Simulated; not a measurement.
# MoS2: a S vacancy, part 2 of 3

Aim: put a S vacancy into a supercell of MoS2 (P6_3/mmc host), relax it, and see where its spin, its levels and any extra charge sit.

DFT PBE, scalar-relativistic, plane waves, PAW. The steps go on from the part before.

### 4 The neutral defect

input.yaml

```yaml
crystal:
  lattice:
    - [9.507, 0.0, 0.0]
    - [-4.7535, 8.233304, 0.0]
    - [0.0, 0.0, 12.324]
  atoms:
    - { symbol: Mo, position: [0.1113659658, 0.2226904315, 0.250408966] }
    - { symbol: Mo, position: [0.1113186649, 0.5558828723, 0.2509091874] }
    - { symbol: Mo, position: [0.1113313551, 0.8894166246, 0.2509275662] }
    - { symbol: Mo, position: [0.4446251069, 0.222691631, 0.2509282025] }
    - { symbol: Mo, position: [0.44462424, 0.5558752701, 0.2509217126] }
    - { symbol: Mo, position: [0.4447098639, 0.8893178754, 0.2511238523] }
    - { symbol: Mo, position: [0.7781660886, 0.2227125519, 0.2509012179] }
    - { symbol: Mo, position: [0.7780368357, 0.5559994934, 0.2510767916] }
    - { symbol: Mo, position: [0.7781692875, 0.8894281749, 0.2509155102] }
    - { symbol: Mo, position: [0.2198679308, 0.1141091359, 0.7514103369], spin: 0.2 }
    - { symbol: Mo, position: [0.2198917369, 0.4396707903, 0.7512961487], spin: 0.2 }
    - { symbol: Mo, position: [0.2225143202, 0.7782484854, 0.7471877411] }
    - { symbol: Mo, position: [0.5557867494, 0.1115284906, 0.7471786981] }
    - { symbol: Mo, position: [0.552687625, 0.4433647592, 0.7496948705] }
    - { symbol: Mo, position: [0.5557822334, 0.7782858631, 0.7471294554] }
    - { symbol: Mo, position: [0.8943533637, 0.1141572369, 0.7512978539], spin: 0.2 }
    - { symbol: Mo, position: [0.8906313897, 0.4433603257, 0.7496966792] }
    - { symbol: Mo, position: [0.8906184655, 0.7813125057, 0.7496722335] }
    - { symbol: S, position: [0.1105721405, 0.549021669, 0.6228871095], spin: 0.2 }
    - { symbol: S, position: [0.1106342745, 0.8956256928, 0.6228949862], spin: 0.2 }
    - { symbol: S, position: [0.4383783841, 0.2233908059, 0.6228999542], spin: 0.2 }
    - { symbol: S, position: [0.4384920626, 0.5489889307, 0.6228037565], spin: 0.2 }
    - { symbol: S, position: [0.4446557859, 0.8893871288, 0.6203776179] }
    - { symbol: S, position: [0.7850083124, 0.2234521286, 0.6228775671], spin: 0.2 }
    - { symbol: S, position: [0.7779743941, 0.5559972834, 0.6243527497] }
    - { symbol: S, position: [0.7850427336, 0.8956055226, 0.6228234361], spin: 0.2 }
    - { symbol: S, position: [0.2225547959, 0.1114869631, 0.124028782] }
    - { symbol: S, position: [0.2225683258, 0.4450546423, 0.1240160717] }
    - { symbol: S, position: [0.2225483036, 0.7782660199, 0.1243450899] }
    - { symbol: S, position: [0.5557739114, 0.1114731115, 0.124338376] }
    - { symbol: S, position: [0.5559580079, 0.4449505456, 0.1242498909] }
    - { symbol: S, position: [0.5557911623, 0.7782501375, 0.1243469713] }
    - { symbol: S, position: [0.8890117446, 0.1114858648, 0.1240125465] }
    - { symbol: S, position: [0.8890671981, 0.4449779564, 0.1242206187] }
    - { symbol: S, position: [0.8890772142, 0.778076538, 0.1242422462] }
    - { symbol: S, position: [0.1113030678, 0.2226527869, 0.8778507484], spin: 0.2 }
    - { symbol: S, position: [0.1143524156, 0.5565788297, 0.8757579624] }
    - { symbol: S, position: [0.1142998513, 0.8916144182, 0.8758282063] }
    - { symbol: S, position: [0.4423890138, 0.2196688032, 0.8758472535] }
    - { symbol: S, position: [0.4423215788, 0.5566787342, 0.875759038] }
    - { symbol: S, position: [0.4447193907, 0.8893237621, 0.8728647164] }
    - { symbol: S, position: [0.7774338596, 0.2196583852, 0.8757696502] }
    - { symbol: S, position: [0.7779999173, 0.5560241252, 0.8751218735] }
    - { symbol: S, position: [0.7773873069, 0.8917321198, 0.8757713329] }
    - { symbol: S, position: [0.2220887184, 0.1119390186, 0.3774561563] }
    - { symbol: S, position: [0.2220937803, 0.4441484193, 0.3774378347] }
    - { symbol: S, position: [0.2222480583, 0.7780947679, 0.377600926] }
    - { symbol: S, position: [0.555955845, 0.1117779112, 0.3775960625] }
    - { symbol: S, position: [0.5555993037, 0.4447791497, 0.3775782513] }
    - { symbol: S, position: [0.5559447072, 0.7781120723, 0.3776084776] }
    - { symbol: S, position: [0.889905277, 0.1119476269, 0.3774311316] }
    - { symbol: S, position: [0.889251337, 0.4447719018, 0.3775795144] }
    - { symbol: S, position: [0.88924469, 0.7784445986, 0.3775820534] }
magnetization:
  spin_polarized: true
basis:
  ecutwfc: 420
  fft_grid_basis: typed
kpoints:
  mp_grid: { grid: [3, 3, 1] }
hamiltonian:
  xc: pbe
  pseudopotentials: { kind: paw }
scf:
  occupations: { method: gaussian, width: 0.05 }
output:
  forces: true
  stress: false
  eigenvalues: true
  bader: true
  write_density: true
  volumetric_format: npy
  populations: true
```

Run with:

```console
> dft run input.yaml --threads 8 --pin off --max-ram 16384MiB --backend cpu --events-out ev --progress --plain --runs-dir out
```

The log of the run:

```text
Warning: RAYON_NUM_THREADS=8 ignored (pool sized by the plan → 8); use --threads N
Engine: dft, x86_64-unknown-linux-gnu
Pseudopotentials: kind: paw
Pseudopotential: Mo, paw, valence charge 14, recommended cutoff 420 eV (normal), Mo.paw
Pseudopotential: S, paw, valence charge 6, recommended cutoff 420 eV (normal), S.paw
Functional definition: PBE
  parameter kappa = 0.804
  parameter beta = 0.06672455060314922
  exchange = pbe_x(kappa = kappa, mu = beta*pi^2/3)
  correlation = pbe_c(beta = beta)
Crystal: 53 atoms, lattice volume = 964.649 Å³
Basis set: ecut = 420 eV, 18809 PW (Γ), exchange–correlation on 128×128×180 points (8 copies of the dense FFT grid, shifted against one another)
Bands: 285, of which v1, the nominal top of the filled ones, is band 231 counted from 1 (230 counted from 0)
Symmetry: 1 space group operations
Space group: P1 (ITA 1), of the structure as read, at distance tolerance 9.9e-5 Å
Magnetic group: BNS 1.1 (UNI 1), of the structure as read, at distance tolerance 9.9e-5 Å
k-points: 5 of 9 (time reversal used)
Non-local potential: Mo, projectors of the file, l = 0: 3, l = 1: 2, l = 2: 2, l = 3: 1
Non-local potential: S, projectors of the file, l = 0: 2, l = 1: 2, l = 2: 2
PAW form: soft (Blöchl's): semilocal exchange-correlation on the pseudo side does not see the compensation charge
PAW one-centre angular grid: Mo, 590 points (default); XC on 64 Gauss nodes
PAW one-centre angular grid: S, 110 points (default); XC on 64 Gauss nodes
Starting moments: Σ|m| = 2 μB on 10 of 53 sites
Initial wavefunctions: pseudopotential atomic-orbital guess
Functional: x = pbe(κ = 0.804, μ = 0.2195149727645171), c = pbe(β = 0.06672455060314922)
SCF iter   1: F=—  HF=-120842.645226 eV  |F-HF|=—  |Δ(HF+E_count)|=         —  Δρ=4.21e-2 (↑4.21e-2 ↓4.19e-2)  dr2=1.02e2  dr2_m=6.99e-2  M=0.000 μB ∫|m|=0.236 μB  β_m=0.30  ethr=3.10e-3  ⟨swp⟩=6.0  Hψ=10995  notcnv=0
Mixer restart at iter 1: flushing history
preconditioner: auto → Resta (q_TF=auto, 2.413 Å⁻¹)  ε∞=7.4  [insulator: Δε(μ)=0.302 eV  Ē_g=8.445 eV  σ=0.050 eV  W_gap=1.00  n_scr=224 (ndim 8)  ℏωp=21.3 eV  f_vac=0.008  D(μ)=0.00/eV (n_scr^D=0)  ε∞_Penn≈7.4]
spin=Collinear: Resta preconditioning applied to the charge; magnetization (m = ρ↑ − ρ↓) channel mixes plain (no charge-response kernel on spin).
SCF iter   2: F=—  HF=-120827.973005 eV  |F-HF|=—  |Δ(HF+E_count)|=    1.47e1  Δρ=2.12e-2 (↑2.12e-2 ↓2.09e-2)  dr2=1.91e1  dr2_m=3.54e-2  M=0.000 μB ∫|m|=0.189 μB  β_m=0.40  ethr=3.10e-3  ⟨swp⟩=3.0  Hψ=5450  notcnv=0  defer=473
[... 11 lines left out ...]
SCF iter  14: F=—  HF=-120825.023355 eV  |F-HF|=—  |Δ(HF+E_count)|=   6.38e-8  Δρ=2.62e-6 (↑2.62e-6 ↓2.62e-6)  dr2=7.38e-7  dr2_m=4.50e-12  M=0.000 μB ∫|m|=0.000 μB  β_m=0.79  ethr=6.81e-10  ⟨swp⟩=2.0  Hψ=4140  notcnv=0  defer=488
SCF iter  15: F=—  HF=-120825.023355 eV  |F-HF|=—  |Δ(HF+E_count)|=   2.71e-7  Δρ=1.05e-6 (↑1.05e-6 ↓1.05e-6)  dr2=1.63e-7  dr2_m=8.18e-13  M=0.000 μB ∫|m|=0.000 μB  β_m=0.81  ethr=1.60e-10  ⟨swp⟩=2.0  Hψ=4080  notcnv=0  defer=488
SCF iter  16: F=-120825.023356 eV  HF=-120825.023356 eV  |F-HF|=9.46e-10  |Δ(HF+E_count)|=   5.18e-8  Δρ=5.28e-7 (↑5.28e-7 ↓5.24e-7)  dr2=2.38e-8  dr2_m=3.17e-13  M=0.000 μB ∫|m|=0.000 μB  ethr=2.16e-11  ⟨swp⟩=11.2  Hψ=12561  notcnv=0
SCF 1 converged in 16 iterations: F = -120825.023356 eV  dr2 = 2.38e-8
WARN: the starting moments were not kept: the SCF closed with an absolute magnetisation of 3.5e-6 μB, where they sum to 2 μB in size (10 sites). That is at most 0.1 of that sum. Measured as dr2_m measures the in/out step, that magnetisation stands 1.7e-13 eV from none, at or under the dr2_threshold of 1.0e-7 eV: it is no larger than a step whose dr2_m would equal this threshold. The system may hold no moment; this SCF shows only that its start led to no more than that. To try another start: raise the starting moments (crystal.atoms[].spin, magnetization.per_species, magnetization.initial_magnetization, or on a non-collinear deck that types none of these the spinor_matrix: blocks that start its atoms; where the total moment is fixed, keep their sum and leave initial_magnetization as it is; typed ones take the place of any that the run laid by itself, positive ones on a crystal's lanthanoids without a Hubbard term where scf.initial_density.shell_occupations: [] is typed) or, if the notice of its spin-set hold's release reads "site moments contracting" or "site moments show no strong build", lengthen the hold (scf.mixing.spin_hold: { on: { confirm: 4 } }). Each may lead to a state that holds a moment. A second SCF, from the converged charge density, with the starting moments and any scf.initial_density.shell_occupations laid on it anew, would have followed, and was not run: the deck does not ask for one (magnetization.retry_lost_moments is false, the default). To let it run, set magnetization.retry_lost_moments: true and run the deck again, where that key's refused combinations let it; where memory then withholds it, that run's warning says so.
SCF converged after 16 iterations
Magnetization: 0.0000 μB (231.0000 up, 231.0000 down)
Absolute magnetization: 0.0000 μB (∫|ρ↑−ρ↓|, with the PAW one-centre terms)
Spin contamination: 0.0000 ħ² per cell (⟨S²⟩ above its minimum at these occupations)
Per-site moments (μB) at R_I (Å): [(2.0215647910339777e-8, 0.9913019526182983), (-2.5743373730568283e-8, 0.9917037670051079), (-1.5862959623680118e-8, 0.991701423538565), (-2.093530182406683e-8, 0.9916890028360942), (-1.852240965609596e-8, 0.9916681959344028), (7.26357384521219e-8, 0.9920561450334507), (-1.4032878223276713e-8, 0.9917094724619415), (3.634881631149941e-8, 0.9921035603624286), (-2.547083965724629e-8, 0.9916696822543908), (2.2590140588943295e-7, 0.9781885042651821), (1.9575983708337509e-7, 0.9783385226243906), (-1.2075140398656302e-7, 0.9887891349970823), (-1.2545934527687307e-7, 0.9888179824867238), (-1.2407618645726718e-7, 0.986787587429303), (-1.220088353873629e-7, 0.9887102621782962), (2.1612400211893017e-7, 0.9781580111242013), (-1.2991541619263153e-7, 0.9867787933975729), (-1.2770261118944102e-7, 0.9867778537819163), (1.0320455730163246e-8, 0.9868292788648028), (-1.1302550073477931e-10, 0.9869146864504346), (-3.6395894986305733e-10, 0.9868668952878566), (7.440429790940062e-9, 0.986787587429303), (5.493770115538015e-8, 0.9923266665977689), (7.438276386730245e-9, 0.9867787933975729), (3.80751882016602e-8, 0.9957098249686418), (1.2618606082061257e-9, 0.9867778537819163), (2.3331677666532874e-10, 0.9915870157950448), (1.7879152322597156e-9, 0.9915562546695099), (-2.426999209124219e-9, 0.992169426928425), (-3.998950439727752e-9, 0.9921886101044436), (-3.3353503376875073e-9, 0.9922028148101832), (-1.2503407586113914e-9, 0.9921710489753832), (3.2927523716094782e-9, 0.9915420054354998), (-5.230573049097466e-10, 0.9922399737519318), (-1.984771620172176e-9, 0.992210398572538), (-5.335990401992884e-9, 0.9781580111242013), (-8.995138620004045e-9, 0.9856917231274603), (-1.2865120508134435e-8, 0.9856712084777662), (-1.2439151872943748e-8, 0.9858038798236268), (-9.312136895822807e-9, 0.9856593615826483), (4.5576041528580866e-8, 0.9887102621782962), (-9.890423709969893e-9, 0.9856569846431084), (2.27225939701543e-8, 0.9960023209643925), (-1.1736621637409422e-8, 0.9856780869719372), (-1.303998567420821e-9, 0.9914195518118785), (2.3158227092059354e-9, 0.9913172144930005), (-3.4458318963135394e-9, 0.9920859878275383), (-3.1838693208232837e-9, 0.9920654137535272), (-2.3908876812940254e-9, 0.9916681959344028), (-2.857839274578369e-9, 0.9920561450334507), (8.667447246949716e-10, 0.9913019526182983), (-1.4663227195959645e-9, 0.9917037670051079), (-1.164810263380797e-9, 0.9916696822543908)]
Free energy (F): -120825.023356 eV
Harris-Foulkes:  -120825.023356 eV  (|F-HF|=9.46e-10)
Internal energy: -120825.023356 eV  (E = F + TS)
E sigma→0 (E₀):  -120825.023356 eV
Fermi energy:    10.905012 eV
--- Per-component energies (eV) ---
  E_band       = -2932.417254
  E_kinetic    = 11698.630967
  E_local      = -35778.851253  (includes V_loc(G=0)·N_el)
  E_nonlocal   = 3557.725817
  E_hartree    = 13773.013803
  E_xc         = -6714.247090
  E_vxc        = -7200.366092  (∫ρ·V_xc dr)
  E_paw        = -78627.567327  (= ΣΔE_a)
  E_vpaw       = -2755.585297  (= ΣTr[D̂ρ^β])
  E_aug_tail   = 0.000744  (compensation charges beyond the density's cutoff)
  E_ewald      = -28733.729017
  E_smearing   = -0.000000  (= −TS)
  E_closure    = 0.000000  (closes the sum)
  Σ components = -120825.023356   (vs F -120825.023356, Δ=0.00e0)
--- Forces (eV/Å), atoms counted from 1 ---
  atom   1  Mo     0.00355886    -0.00238770    -0.00218270
  atom   2  Mo     0.00044542    -0.00095857    -0.00513163
  atom   3  Mo    -0.00197297     0.00053581    -0.00576859
  atom   4  Mo    -0.00223487     0.00176893    -0.00594556
  atom   5  Mo     0.00007357     0.00022062    -0.00496983
  atom   6  Mo    -0.00156327     0.00162740    -0.00721738
  atom   7  Mo    -0.00044016     0.00098746    -0.00464247
  atom   8  Mo    -0.00019712     0.00031672    -0.00261010
  atom   9  Mo     0.00056809    -0.00147090    -0.00491434
  atom  10  Mo     0.00475953     0.00118577     0.00050553
  atom  11  Mo    -0.00303634     0.00554443     0.00239138
  atom  12  Mo     0.00411071     0.00311910     0.00499910
  atom  13  Mo    -0.00102560    -0.00852766     0.00747265
  atom  14  Mo     0.00976332    -0.00195524     0.00968862
  atom  15  Mo    -0.00383874    -0.00077670     0.00506171
  atom  16  Mo    -0.00664936    -0.00235042     0.00293607
  atom  17  Mo     0.00003656     0.00326967     0.00685090
  atom  18  Mo     0.00975871    -0.00518232     0.01154481
  atom  19  S      0.00676171    -0.00485325    -0.00788745
  atom  20  S     -0.00352803     0.00276135    -0.00504132
  atom  21  S     -0.00454303    -0.00036182    -0.00476155
  atom  22  S     -0.01049852    -0.00166298    -0.00045230
  atom  23  S      0.00245803    -0.00193622    -0.00966156
  atom  24  S      0.00629655    -0.00258009    -0.00863517
  atom  25  S      0.00041581     0.00038103    -0.00596344
  atom  26  S     -0.00066585     0.00590650    -0.00587272
  atom  27  S     -0.00050674     0.00036356     0.00245263
  atom  28  S     -0.00057051    -0.00103713     0.00196283
  atom  29  S     -0.00020561    -0.00037567    -0.00047566
  atom  30  S     -0.00005811     0.00071839     0.00034199
  atom  31  S      0.00041518     0.00000285    -0.00182592
  atom  32  S      0.00036768    -0.00051235    -0.00095853
  atom  33  S      0.00025826     0.00077391     0.00140448
  atom  34  S      0.00002832    -0.00028130     0.00007684
  atom  35  S      0.00028453    -0.00023074    -0.00093657
  atom  36  S      0.00468967     0.00257511    -0.01768496
  atom  37  S     -0.00176544     0.00759506     0.00716275
  atom  38  S      0.00314021    -0.00274645     0.00279522
  atom  39  S      0.00102740    -0.00027265     0.00031512
  atom  40  S      0.00051673     0.00517166     0.00473439
  atom  41  S     -0.00215957     0.00143635     0.00298398
  atom  42  S     -0.00823875    -0.00101851     0.00631885
  atom  43  S     -0.00126222    -0.00006986    -0.00096730
  atom  44  S     -0.00600004    -0.00472933     0.00282020
  atom  45  S      0.00315201    -0.00095363     0.00624180
  atom  46  S      0.00041838     0.00279420     0.00860280
  atom  47  S     -0.00135003    -0.00008266    -0.00012660
  atom  48  S     -0.00111270     0.00141513     0.00008920
  atom  49  S      0.00255407     0.00046087     0.00323169
  atom  50  S      0.00121269    -0.00132764    -0.00107832
  atom  51  S     -0.00256356    -0.00113307     0.00917273
  atom  52  S     -0.00243806     0.00175883     0.00122632
  atom  53  S      0.00135304    -0.00291547     0.00233548
  max |Σ_I F_I| component: 8.10e-6 eV/Å
--- Band table (eV; the first three rows and the last of 10) ---
[... 4 lines left out ...]
--- Löwdin populations: 53 sites ---
  site symbol       q [e]    m [muB]
     0     Mo     13.6784     0.0000
     1     Mo     13.6789    -0.0000
     2     Mo     13.6789    -0.0000
     3     Mo     13.6789    -0.0000
     4     Mo     13.6789    -0.0000
     5     Mo     13.6790     0.0000
     6     Mo     13.6789    -0.0000
     7     Mo     13.6798     0.0000
     8     Mo     13.6789    -0.0000
     9     Mo     13.6950     0.0000
    10     Mo     13.6950     0.0000
    11     Mo     13.6903    -0.0000
    12     Mo     13.6903    -0.0000
    13     Mo     13.6827    -0.0000
    14     Mo     13.6903    -0.0000
    15     Mo     13.6951     0.0000
    16     Mo     13.6827    -0.0000
    17     Mo     13.6827    -0.0000
    18      S      6.0706     0.0000
    19      S      6.0705    -0.0000
    20      S      6.0705    -0.0000
    21      S      6.0708     0.0000
    22      S      6.0604     0.0000
    23      S      6.0705     0.0000
    24      S      6.0668     0.0000
    25      S      6.0706     0.0000
    26      S      6.0608     0.0000
    27      S      6.0607     0.0000
    28      S      6.0617    -0.0000
    29      S      6.0617    -0.0000
    30      S      6.0608    -0.0000
    31      S      6.0617    -0.0000
    32      S      6.0607     0.0000
    33      S      6.0609    -0.0000
    34      S      6.0609    -0.0000
    35      S      6.0401    -0.0000
    36      S      6.0509    -0.0000
    37      S      6.0510    -0.0000
    38      S      6.0511    -0.0000
    39      S      6.0507    -0.0000
    40      S      6.0481     0.0000
    41      S      6.0508    -0.0000
    42      S      6.0831     0.0000
    43      S      6.0507    -0.0000
    44      S      6.0606    -0.0000
    45      S      6.0605     0.0000
    46      S      6.0611    -0.0000
    47      S      6.0611    -0.0000
    48      S      6.0582    -0.0000
    49      S      6.0612    -0.0000
    50      S      6.0605     0.0000
    51      S      6.0582    -0.0000
    52      S      6.0582    -0.0000
  spilling = 0.007724 (of n_electrons = 462.000000)
--- Bader charges: 53 sites ---
  site symbol  charge [e]  shift [e]    m [muB]
     0     Mo      1.2346     0.0020     0.0000
     1     Mo      1.2333     0.0020     0.0000
     2     Mo      1.2333     0.0020     0.0000
     3     Mo      1.2333     0.0020     0.0000
     4     Mo      1.2332     0.0020     0.0000
     5     Mo      1.2336     0.0020     0.0000
     6     Mo      1.2333     0.0020     0.0000
     7     Mo      1.2327     0.0020     0.0000
     8     Mo      1.2333     0.0020     0.0000
     9     Mo      1.0818     0.0019     0.0000
    10     Mo      1.0816     0.0019     0.0000
    11     Mo      1.2179     0.0018     0.0000
    12     Mo      1.2179     0.0018     0.0000
    13     Mo      1.2307     0.0020     0.0000
    14     Mo      1.2177     0.0018     0.0000
    15     Mo      1.0815     0.0019     0.0000
    16     Mo      1.2310     0.0020     0.0000
    17     Mo      1.2307     0.0020     0.0000
    18      S     -0.6392     0.0010     0.0000
    19      S     -0.6391     0.0010     0.0000
    20      S     -0.6391     0.0010     0.0000
    21      S     -0.6391     0.0010     0.0000
    22      S     -0.6232     0.0010     0.0000
    23      S     -0.6392     0.0010     0.0000
    24      S     -0.6201     0.0010     0.0000
    25      S     -0.6392     0.0010     0.0000
    26      S     -0.6164     0.0010     0.0000
    27      S     -0.6164     0.0010     0.0000
    28      S     -0.6172     0.0010     0.0000
    29      S     -0.6172     0.0010     0.0000
    30      S     -0.6163     0.0010     0.0000
    31      S     -0.6172     0.0010     0.0000
    32      S     -0.6164     0.0010     0.0000
    33      S     -0.6164     0.0010     0.0000
    34      S     -0.6164     0.0010     0.0000
    35      S     -0.6566     0.0013     0.0000
    36      S     -0.6023     0.0010     0.0000
    37      S     -0.6024     0.0010     0.0000
    38      S     -0.6024     0.0010     0.0000
    39      S     -0.6023     0.0010     0.0000
    40      S     -0.6095     0.0011     0.0000
    41      S     -0.6023     0.0010     0.0000
    42      S     -0.6338     0.0009     0.0000
    43      S     -0.6022     0.0010     0.0000
    44      S     -0.6176     0.0010     0.0000
    45      S     -0.6176     0.0010     0.0000
    46      S     -0.6173     0.0010     0.0000
    47      S     -0.6173     0.0010     0.0000
    48      S     -0.6150     0.0010     0.0000
    49      S     -0.6172     0.0010     0.0000
    50      S     -0.6176     0.0010     0.0000
    51      S     -0.6150     0.0010     0.0000
    52      S     -0.6150     0.0010     0.0000
  estimated error of the sums over rays = 3.8e-4 e
```

Wall time 2.3 min (8 threads of Intel Xeon Platinum 8488C (Sapphire Rapids), shared host); peak memory 9.4 GiB.

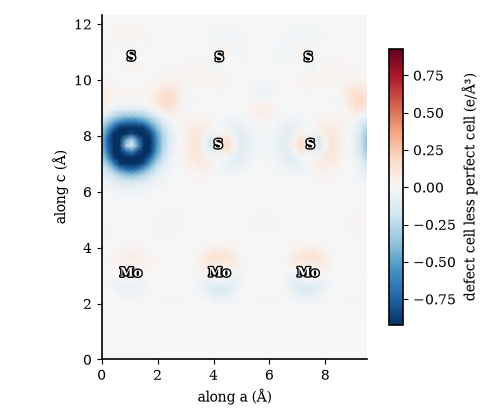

Density of the defect cell less that of the perfect one in a lattice plane of the grid's cell (edges 9.51 and 12.32 Å, at 0.220 of the third edge), which holds Mo and S; moved atoms show as pairs of gain and loss.

[end of part 2 of 3]
